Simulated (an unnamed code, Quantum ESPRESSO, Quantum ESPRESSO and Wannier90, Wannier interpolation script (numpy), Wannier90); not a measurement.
**Ni: anomalous Hall and Nernst conductivities from Wannier functions**

Wanted: a Wannier model of Ni with spin–orbit coupling, checked against the run, and its Hall response.

Program: Quantum ESPRESSO and Wannier90. Level of theory: PBE, plane waves, spinors with spin–orbit coupling; Wannier interpolation. Results are calculated unless marked as measured.

**What experiment says.** Anomalous Hall conductivity: -646 S/cm (counted along the magnetisation); bulk nickel, as quoted in X. Wang, D. Vanderbilt, J. R. Yates and I. Souza, arXiv:0708.0858 (2007), Table II.

Report form: the programs' logs are mostly left out.

**1. The structure**

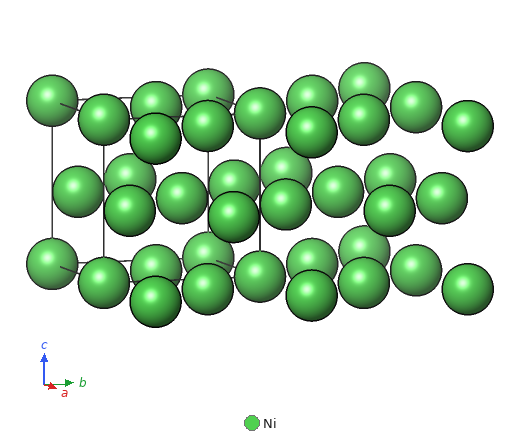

Start, viewed slightly off an axis; nickel green. 2×2×1 cells are drawn. This picture shows the conventional cell, with its axes. Some periodic images of atoms are drawn too.

The cell is taken from the Crystallography Open Database. 

**2. The state with spin–orbit coupling**

Anomalous and spin Hall currents need spin–orbit coupling here, so the states are spinors from the start. The run fixes the density and the energy scale for the windows of the Wannier step. With the coupling on, the direction of the moments lowers the symmetry and decides which components may be finite.

Starting order: parallel moments, majority spin along (0.58, 0.58, 0.58).

scf.in reads:

```
&control
  calculation = 'scf', prefix = 'w', outdir = './tmp', pseudo_dir = './pseudo'
/
&system
  ibrav = 0, nat = 1, ntyp = 1
  ecutwfc = 83
  occupations = 'smearing', smearing = 'fd', degauss = 0.003675
  nbnd = 29
  noncolin = .true., lspinorb = .true.
  starting_magnetization(1) = 0.067, angle1(1) = 54.7356, angle2(1) = 45.0000
/
&electrons
  conv_thr = 1e-09, mixing_beta = 0.4, mixing_mode = 'plain', electron_maxstep = 100
/
CELL_PARAMETERS angstrom
 0.00000000 1.76193500 1.76193500
 1.76193500 0.00000000 1.76193500
 1.76193500 1.76193500 0.00000000
ATOMIC_SPECIES
 Ni 1.0 Ni.upf
ATOMIC_POSITIONS crystal
 Ni 0.00000000 0.00000000 0.00000000
K_POINTS automatic
 10 10 10 0 0 0
```

On the command line:

```sh
> OMP_NUM_THREADS=1 mpirun -n 4 pw.x -nk 4 -in scf.in > scf.out
```

The job ended after 55 s (4 MPI ranks of Arm Neoverse N1, shared host; 3.7 min of CPU time).

This step gave:

```yaml
fermi_energy: 18.50 eV
magnetization: 0.42, 0.42, 0.42 μB
absolute_magnetization: 0.82 μB
```

Spin moment in the sphere by atom:

```tsv
atom	x (μB)	y (μB)	z (μB)	size
Ni1	0.441	0.441	0.441	0.764
```

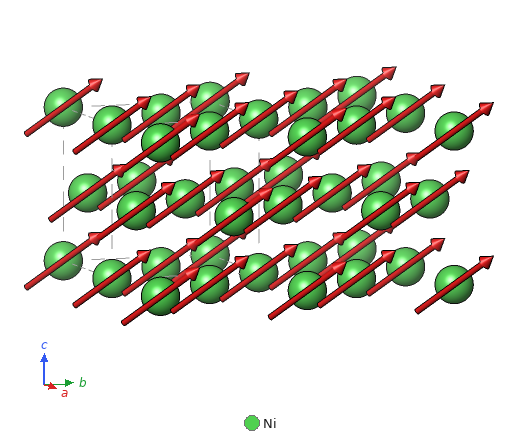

Spin moment in the sphere as arrows, the longest 0.764 μB. 2×2×1 conventional cells are drawn. Some periodic images of atoms are drawn too.

The run ends ferromagnetic, in the typed pattern.

**3. States along a path**

A path that lies mostly off the mesh serves as the test of the interpolation.

bands.in reads:

```
&control
  calculation = 'bands', prefix = 'w', outdir = './tmp', pseudo_dir = './pseudo', verbosity = 'low'
/
&system
  ibrav = 0, nat = 1, ntyp = 1
  ecutwfc = 83
  occupations = 'smearing', smearing = 'fd', degauss = 0.003675
  nbnd = 29
  noncolin = .true., lspinorb = .true.
  starting_magnetization(1) = 0.067, angle1(1) = 54.7356, angle2(1) = 45.0000
/
&electrons
  conv_thr = 1e-09, mixing_beta = 0.4, mixing_mode = 'plain', electron_maxstep = 100, diago_full_acc = .true.
/
CELL_PARAMETERS angstrom
 0.00000000 1.76193500 1.76193500
 1.76193500 0.00000000 1.76193500
 1.76193500 1.76193500 0.00000000
ATOMIC_SPECIES
 Ni 1.0 Ni.upf
ATOMIC_POSITIONS crystal
 Ni 0.00000000 0.00000000 0.00000000
K_POINTS crystal_b
6
 0.00000000 0.00000000 0.00000000 10
 0.50000000 0.00000000 0.50000000 10
 0.62500000 0.25000000 0.62500000 10
 0.37500000 0.37500000 0.75000000 10
 0.00000000 0.00000000 0.00000000 10
 0.50000000 0.50000000 0.50000000 10
```

On the command line:

```sh
> OMP_NUM_THREADS=1 mpirun -n 4 pw.x -nk 4 -in bands.in > bands.out
```

It took 18 s on 4 MPI ranks; 70 s of CPU time.

**4. Non-self-consistent run**

This interface needs every point of a uniform mesh, without symmetry, and many empty states for the outer window.

nscf.in reads:

```
&control
  calculation = 'nscf', prefix = 'w', outdir = './tmp', pseudo_dir = './pseudo', verbosity = 'low'
/
&system
  ibrav = 0, nat = 1, ntyp = 1
  ecutwfc = 83
  occupations = 'smearing', smearing = 'fd', degauss = 0.003675
  nbnd = 46
  noncolin = .true., lspinorb = .true.
  starting_magnetization(1) = 0.067, angle1(1) = 54.7356, angle2(1) = 45.0000
  nosym = .true., noinv = .true.
/
&electrons
  conv_thr = 1e-09, mixing_beta = 0.4, mixing_mode = 'plain', electron_maxstep = 100, diago_full_acc = .true.
/
CELL_PARAMETERS angstrom
 0.00000000 1.76193500 1.76193500
 1.76193500 0.00000000 1.76193500
 1.76193500 1.76193500 0.00000000
ATOMIC_SPECIES
 Ni 1.0 Ni.upf
ATOMIC_POSITIONS crystal
 Ni 0.00000000 0.00000000 0.00000000
K_POINTS crystal
343
 0.0000000000 0.0000000000 0.0000000000 0.00291545
 0.0000000000 0.0000000000 0.1428571429 0.00291545
 0.0000000000 0.0000000000 0.2857142857 0.00291545
 ... (the rest of the uniform mesh)
```

On the command line:

```sh
> OMP_NUM_THREADS=1 mpirun -n 4 pw.x -nk 4 -in nscf.in > nscf.out
```

Run time: 2.6 min. Hardware: 4 MPI ranks.

**5. Overlaps, projections and spin matrices**

Overlaps between neighbouring points give spreads and the position operator; the spin matrices serve the spin current.

pw2wan.in reads:

```
&inputpp
  outdir = './tmp', prefix = 'w', seedname = 'w'
  write_mmn = .true., write_amn = .true., write_spn = .true., spn_formatted = .true., write_uHu = .true.
/
```

On the command line:

```sh
> OMP_NUM_THREADS=1 mpirun -n 4 pw2wannier90.x -in pw2wan.in > pw2wannier90.out
```

Run time: 2 min. Hardware: 4 MPI ranks; 8 min of CPU time.

**6. Wannier90**

The subspace is chosen for smoothness across the zone with the frozen states kept; with no localisation steps the functions are the projections of the trial orbitals on that subspace.

w.win reads:

```
num_wann = 18
num_bands = 38
exclude_bands = 1-8
dis_win_max = 59.91
dis_froz_max = 21.5
dis_num_iter = 100
dis_conv_tol = 1e-7
dis_mix_ratio = 0.8
num_iter = 0
conv_tol = 1e-6
conv_window = 4
num_print_cycles = 50
guiding_centres = true
spinors = true
spn_formatted = true
write_u_matrices = true
begin projections
f=0.000000,0.000000,0.000000:s;p;d
end projections
begin unit_cell_cart
ang
 0.00000000 1.76193500 1.76193500
 1.76193500 0.00000000 1.76193500
 1.76193500 1.76193500 0.00000000
end unit_cell_cart
begin atoms_frac
Ni 0.00000000 0.00000000 0.00000000
end atoms_frac
mp_grid = 7 7 7
begin kpoints
 0.0000000000 0.0000000000 0.0000000000
 0.0000000000 0.0000000000 0.1428571429
 0.0000000000 0.0000000000 0.2857142857
 ... (the rest of the uniform mesh)
end kpoints
```

On the command line:

```sh
> OMP_NUM_THREADS=1 mpirun -n 4 wannier90.x w > wannier90.out
```

This step gave:

| Quantity | Value |
| --- | --- |
| gauge-invariant spread | 10.50 Å² |
| diagonal spread | 4.12e-5 Å² |
| off-diagonal spread | 9.628 Å² |
| total spread | 20.13 Å² |

**7. Check of the interpolation**

Before any sum the model is held against the path.

w.win reads:

```
(the same file with)
geninterp = true
```

On the command line:

```sh
> OMP_NUM_THREADS=1 postw90.x w > geninterp.out
```

Wannier model against the run's bands. Electronic bands along the path, in eV, zero at the Fermi level; # counts the bands kept:

```tsv
point	#7	#8	#9	#10	#11	#12
Γ	-1.69	-1.63	-1.34	-1.34	-0.64	-0.64
X	-0.59	0.09	0.38	0.44	2.06	2.13
U	-1.21	-0.88	-0.48	0.14	5.77	6.00
K	-1.21	-0.88	-0.48	0.14	5.77	6.00
Γ	-1.69	-1.63	-1.34	-1.34	-0.64	-0.64
L	-0.78	-0.68	-0.35	-0.27	0.14	0.22
```

The same for DFT:

```tsv
point	#7	#8	#9	#10	#11	#12
Γ	-1.69	-1.63	-1.34	-1.34	-0.64	-0.64
X	-0.59	0.09	0.38	0.45	2.27	2.33
U	-1.21	-0.88	-0.49	0.14	5.57	5.81
K	-1.21	-0.88	-0.49	0.14	5.57	5.81
Γ	-1.69	-1.63	-1.34	-1.34	-0.64	-0.64
L	-0.79	-0.69	-0.47	-0.39	0.13	0.22
```

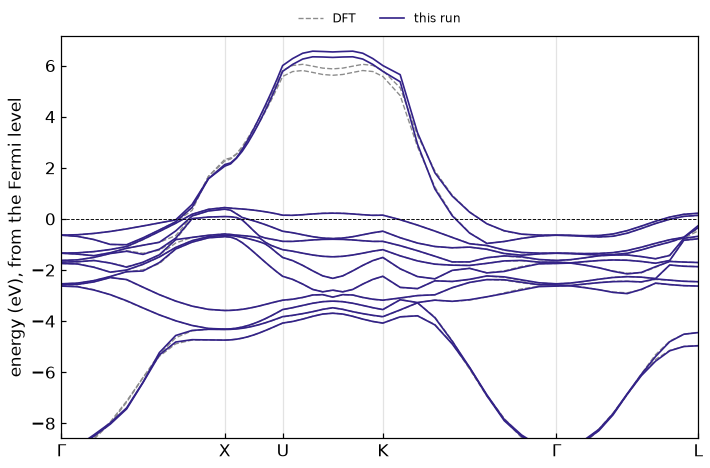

Electronic bands along the path; dashed: DFT.

Read from the output:

```yaml
miss_along_the_path_near_the_fermi_energy_r_m_s: 0.0179 eV
miss_along_the_path_near_the_fermi_energy_largest: 0.1822 eV
```

**8. Hall conductivity by postw90**

postw90 sums the same curvature point by point at zero temperature, here on a coarse mesh as a check of size and sign.

w.win reads:

```
(the same file with)
berry = true
berry_task = ahc
berry_kmesh = 35 35 35
berry_curv_adpt_kmesh = 3
berry_curv_adpt_kmesh_thresh = 200
fermi_energy_min = 17.5048
fermi_energy_max = 19.5048
fermi_energy_step = 0.1
```

On the command line:

```sh
> OMP_NUM_THREADS=1 mpirun -n 4 postw90.x w > ahc.out
```

T = 0 K, mesh [35, 35, 35]. The anomalous Hall conductivity, yz = zx = xy by shift of the Fermi energy, zero at the Fermi energy typed for the model:

```tsv
shift of the Fermi energy (eV)	anomalous Hall conductivity, yz = zx = xy (S/cm)
-1.000	-874
-0.900	-1089
-0.800	-929
-0.700	-1324
-0.600	-537
-0.500	-228
-0.400	-115
-0.300	6
-0.200	230
-0.100	710
0.000	622
0.100	846
0.200	678
0.300	569
0.400	295
0.500	152
0.600	120
0.700	103
0.800	80.4
0.900	66.2
1.000	58.7
```

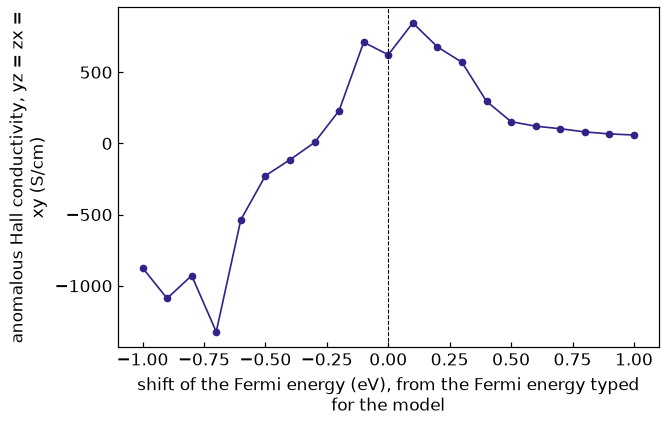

Anomalous Hall conductivity, yz = zx = xy against shift of the Fermi energy.

The scan is centred on the Fermi energy typed for the model. At zero temperature and on this coarse mesh it is a rough check: at zero shift it gives (622, 622, 622) S/cm, and the dense sum at 300 K, made further on, gives (1220, 1220, 1220) at a Fermi energy moved by +15 meV. The two lie far apart, so the check confirms nothing.

**9. Orbital magnetisation by postw90**

The orbital magnetisation comes from the same model with one more set of matrix elements.

w.win reads:

```
(the same file with)
berry = true
berry_task = morb
berry_kmesh = 42 42 42
fermi_energy = 18.5048
```

On the command line:

```sh
> OMP_NUM_THREADS=1 mpirun -n 4 postw90.x w > morb.out
```

M_orb = (-0.0314, -0.0314, -0.0314) μB a cell, in postw90's sign (it counts the electron's negative charge, so orbital angular momentum parallel to the spin gives a negative number along the spin axis). The atom-centred orbital moment of the model is 0.057 μB; the modern theory also counts itinerant currents.

**10. Interpolation on dense meshes**

Now the model is summed over the zone. Several meshes show the convergence; the finer ones use the symmetry of the state to skip equivalent points.

A script takes Wannier90's subspace and gauge as they are, with no iterations of its own, and reads the exact spin matrices. Pairs of states closer than 0.02 eV are damped in the spin and orbital sums (the key broadening serves the optics alone). Meshes are rounded to multiples of the Wannier mesh, and the results are averaged over the point group, which imposes its zeros and equalities. Vectors are given as (σ_yz, σ_zx, σ_xy). The axis is that of the majority spin, which the programs print as a positive magnetization (up less down electrons); the magnetic moment of electrons points against their spin, so papers that count along it give the other sign.

berry.in reads:

```
seed = w
model = wannier90
reduce_mesh = true
fermi_energy = 18.50483
temperature = 300
threads = 4
electrons = 10
moments = 0.441 0.441 0.441
meshes = 49 49 49  105 105 105  154 154 154
outer_window = 9.16 59.91
frozen_window = 9.16 21.5
broadening = 0.2
plane = -0.5 -0.0 -0.5  1 0 0  0 0 1
plane_points = 61
node_window = 0.2
node_mesh = 14
```

On the command line:

```sh
> python berry.py berry.in
```

Wall time 3.6 min (4 threads); peak memory 0.39 GiB; 13 min of CPU time.

The model follows the run's bands within 1.5 eV of the Fermi energy to 18 meV r.m.s. and 182 meV at worst, inside the 50 and 400 meV that were set as limits.

On the meshes from coarse to fine the Hall conductivity along the spin axis at 300 K reads 2093, 2218 and 2112 S/cm. The last step changes it by about 5 %.

T = 300 K, mesh [154, 154, 154]. Table of anomalous Hall conductivity, yz = zx = xy by shift of the Fermi energy, zero at the neutral filling:

```tsv
shift of the Fermi energy (eV)	anomalous Hall conductivity, yz = zx = xy (S/cm)
-1.50	-333
-1.25	-353
-1.00	-1085
-0.75	-1494
-0.50	-239
-0.25	228
0.00	1220
0.25	635
0.50	161
0.75	87.7
1.00	56.5
1.25	39.4
1.50	28.8
```

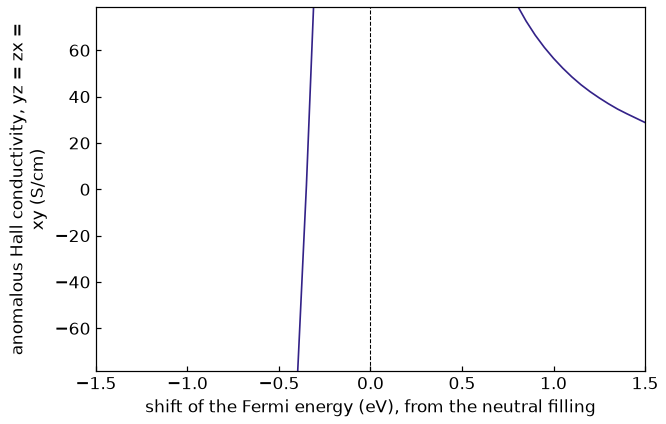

Anomalous Hall conductivity, yz = zx = xy, plotted against shift of the Fermi energy. Below 1 eV the curve runs off the scale.

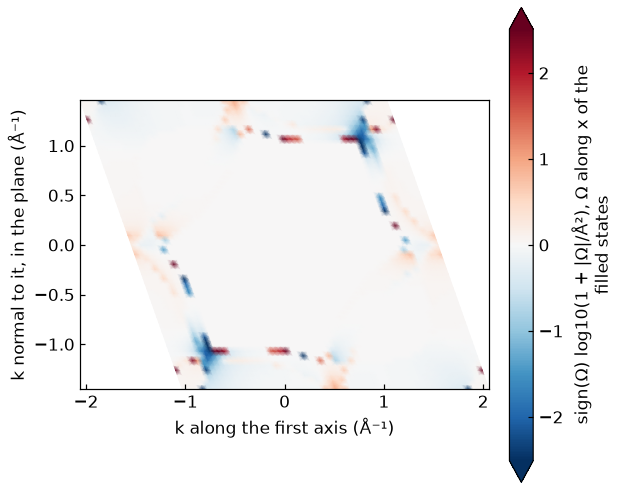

Sign(Ω) log10(1 + |Ω|/Å²), Ω along x of the filled states over k along [1.0, 0.0, 0.0] and k along [0.0, 0.0, 1.0].

Touching points found near the Fermi energy:

```tsv
k1	k2	k3	lower band of the model	E - EF (eV)	Chern number (0: line or unresolved)
-0.1022	-1.00e-4	-0.3666	11	-0.03	0
-1.00e-4	-0.3666	-0.1022	11	-0.03	0
-0.3666	-0.1022	-1.00e-4	11	-0.03	0
1.00e-4	0.1022	0.3666	11	-0.03	0
0.3666	1.00e-4	0.1022	11	-0.03	0
1.00e-4	0.3666	0.1022	11	-0.03	0
-0.3664	-0.3664	0.0091	10	-0.042	-1
-0.3664	0.0091	-0.3664	10	-0.042	-1
0.0091	-0.3664	-0.3664	10	-0.042	-1
0.3748	0.0021	0.3748	11	0.036	1
0.3748	0.3748	0.0021	11	0.036	1
0.0021	0.3748	0.3748	11	0.036	1
-0.4003	-0.3769	-0.0227	9	-0.041	1
-0.0227	-0.3769	-0.4003	9	-0.041	0
-0.3769	-0.0227	-0.4003	9	-0.041	0
-0.0227	-0.4003	-0.3769	9	-0.041	1
-0.4003	-0.0227	-0.3769	9	-0.041	1
-0.3769	-0.4003	-0.0227	9	-0.041	1
-0.3748	-0.0021	-0.3748	11	0.036	-1
-0.0021	-0.3748	-0.3748	11	0.036	-1
-0.3748	-0.3748	-0.0021	11	0.036	-1
-0.1022	-0.3666	-1.00e-4	11	-0.03	0
-1.00e-4	-0.1022	-0.3666	11	-0.03	0
0.3666	0.1022	1.00e-4	11	-0.03	0
0.4784	-0.4776	-0.4776	10	0.15	0
-0.4776	-0.4776	0.4784	10	0.15	0
-0.4776	0.4784	-0.4776	10	0.15	0
0.1022	1.00e-4	0.3666	11	-0.03	0
```

Lorentzian half width 0.2 eV; sound only where both levels lie in the frozen window. Interband conductivity against photon energy:

```tsv
photon energy (eV)	Re xx = Re yy = Re zz (S/cm)	Re yz = Re zx = Re xy (S/cm)	Im yz = Im zx = Im xy (S/cm)
0.000	4963	395	0
0.500	4015	-50	211
1.000	4894	-126	37
1.500	4993	-89	-26
2.000	5062	-36	-66
2.500	3986	-6	-41
3.000	3562	-5	-32
3.500	2996	4	-36
4.000	2632	13	-33
4.500	2590	27	-30
5.000	4011	51	-10
5.500	5259	16	37
6.000	3814	-10	9
```

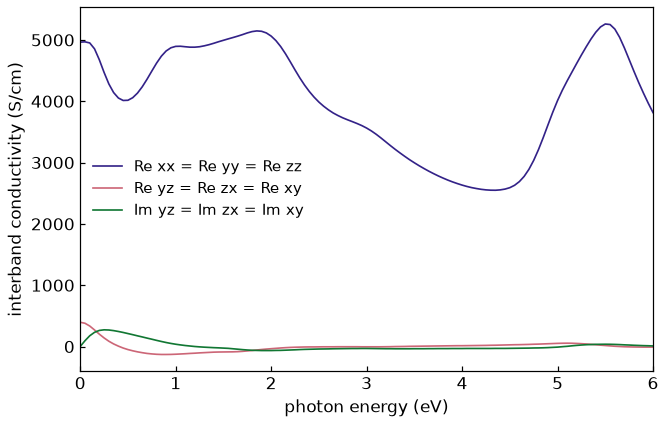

Interband conductivity, plotted against photon energy.

**11. Spin Hall conductivity by postw90**

postw90 gives one component by its own formula, as a check of size and sign.

w.win reads:

```
(the same file with)
berry = true
berry_task = shc
shc_method = qiao
berry_kmesh = 42 42 42
shc_alpha = 1
shc_beta = 2
shc_gamma = 3
kubo_adpt_smr = false
kubo_smr_fixed_en_width = 0.1
fermi_energy_min = 17.5048
fermi_energy_max = 19.5048
fermi_energy_step = 0.1
```

On the command line:

```sh
> OMP_NUM_THREADS=1 mpirun -n 4 postw90.x w > shc.out
```

The component asked for, z:xy, has its spin off the axis of the moments.

T = 0 K, mesh [42, 42, 42]. Spin Hall conductivity, z:xy against shift of the Fermi energy, zero at the Fermi energy typed for the model:

```tsv
shift of the Fermi energy (eV)	spin Hall conductivity, z:xy ((hbar/e) S/cm)
-1.000	122
-0.900	408
-0.800	782
-0.700	1159
-0.600	600
-0.500	470
-0.400	471
-0.300	685
-0.200	638
-0.100	870
0.000	1074
0.100	1205
0.200	1189
0.300	468
0.400	298
0.500	187
0.600	135
0.700	113
0.800	88.3
0.900	74.5
1.000	62.1
```

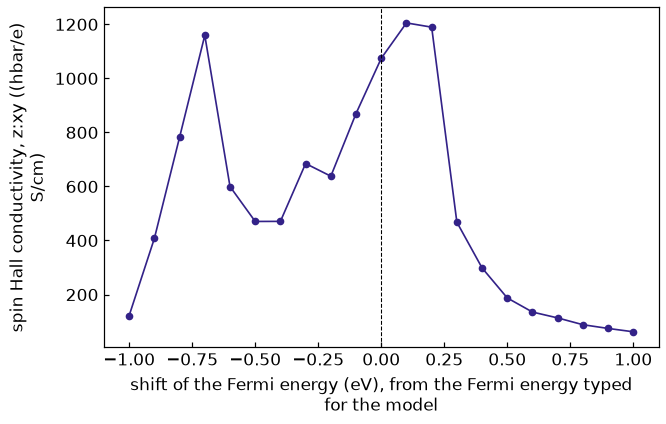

Spin Hall conductivity, z:xy against shift of the Fermi energy.

The scan is centred on the Fermi energy typed for the model. At zero temperature and on this coarse mesh it is a rough check: at zero shift it gives 1074, and the dense sum at 300 K gave 1699 for this component. The two also damp close pairs of states differently (0.1 and 0.02 eV), which matters where spin–orbit splittings are that small.

**12. A check by hand**

The volume an atom is 10.94 Å³, and its cube root, d = 2.22 Å, serves as a length scale. One conductance quantum over that length gives (e²/h)/d = 3.874×10⁻⁵ S / 2.22×10⁻⁸ cm = 1745 S/cm. The computed 2112 S/cm is 1.21 of that. For a sample with a resistivity of 50 μΩ cm (σ = 2×10⁴ S/cm, a value assumed for the example) the Hall angle would be 2112/20000 = 11 %.

**13. Summary of results**

| Property | Result |
| --- | --- |
| state | ferromagnetic |
| anomalous Hall conductivity at 300 K (yz, zx, xy) | 1220, 1220, 1220 S/cm |
| anomalous Nernst conductivity at 300 K | 1.6, 1.6, 1.6 A/(m K), in doubt |
| Wannier functions | 18, miss along the path 18 meV r.m.s. near the Fermi energy |

At 300 K the intrinsic Hall conductivity along the spin axis is 2112 S/cm. In doubt: the Nernst value (not converged in the mesh). A shift of the Fermi energy by ±0.1 eV moves the largest component between 896 and 1223 S/cm. The curvature is concentrated in small spots (up to 36330 Å² on the map), which is why the sums need dense meshes. The search found 13 touching points with a Chern number within 0.2 eV of the Fermi energy; their charges sum to +1, so the list is not whole. No headline spin Hall value is taken, since the listed components don't have their spin along these moments. Only the intrinsic part is computed; wherever there are carriers, scattering adds side-jump and skew parts of either sign. The typed magnetic state was kept.

Computed beside measured (counted along the magnetisation):

```tsv
run	computed (S/cm)	measured	ratio
PBE	-2112	-646	3.27
```

How well it matches: The last run gives 3.27 of the measured value, a clear miss. The cited paper computes -2203 S/cm itself, close to the value here, so the miss is not peculiar to this run. The direction of the moments in the measurement isn't matched here. Measured values hold side-jump and skew-scattering parts, disorder and temperature, and differ between samples; the intrinsic part is sensitive to where the functional puts states near the Fermi energy.

[Logs and program files are shortened in this print: banners, set-up blocks, solver, clock and traceback lines can be left out without a mark of their own.]

[Logs are printed without paths, hosts, clocks, repeated set-up lines and the standing remarks that a program may print on its own settings, such as how far it seeks lower states.]

[Hosts, paths, dates, database ids (printed as entryN), source tags and the programs' standing remarks are cut or masked in the printed files.]

[Where a cell is said to come from a database of computed structures, the database is the Materials Project.]

[Lattice constants of own cells that a recipe calls measured were typed without a cited source.]

[This study's Quantum ESPRESSO runs used version 7.5.]
